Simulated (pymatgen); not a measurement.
# KMnF₃ seen with X-rays and with neutrons

KMnF₃, orthorhombic, space group Pnma (No. 62), with a = 5.894 Å, b = 8.337 Å and c = 5.920 Å (computed by DFT). The two patterns below are simulations from the same structure, for X-rays of 0.4959 Å and neutrons of 1.1545 Å (without magnetic scattering). The axis d doesn’t depend on the wavelength, so lines of the same planes stand at the same place.

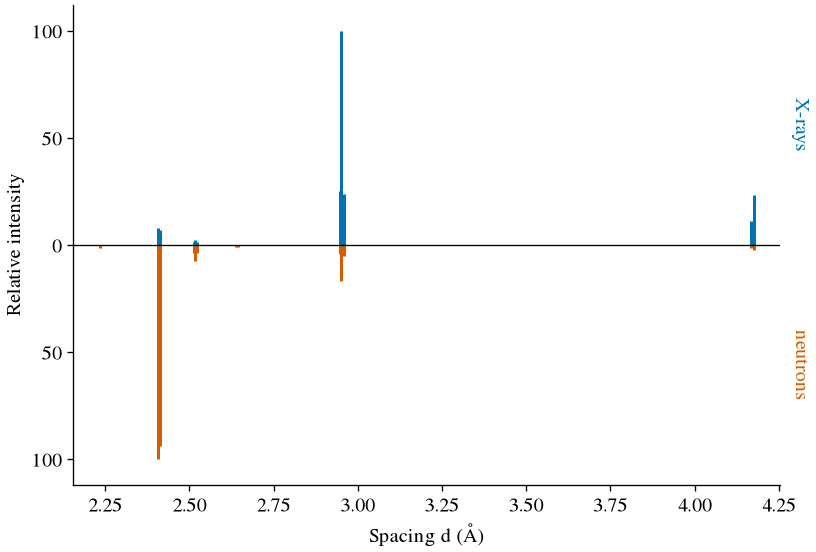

In the range that both cover, (121) (d = 2.950 Å) is the strongest line with X-rays and (220) (d = 2.406 Å) with neutrons. (220) goes from 8 % with X-rays to 100 % with neutrons. (121) goes from 100 % with X-rays to 17 % with neutrons. X-rays scatter from electrons, so Mn with 25 of them outweighs F with 9, and the atoms' scattering falls off towards small d. Neutrons scatter from nuclei, without such a fall-off, and with scattering lengths that have nothing to do with the number of electrons: −3.7 fm for Mn, 3.7 fm for K and 5.7 fm for F. The negative sign of Mn means a phase opposite to that of the other nuclei. Both patterns are scaled to their strongest line in the range shown; lines under about 0.5 % are missing. The structure is taken as given: this run doesn't tell whether it is the form that the compound takes at room conditions.

Measured cost of the runs behind these results (pymatgen, KMnF3), all on 1 thread of Arm Neoverse V2, shared host:

| run | wall time |
| --- | --- |
| X-ray powder pattern | 1.2 s |
| neutron powder pattern | 1.2 s |
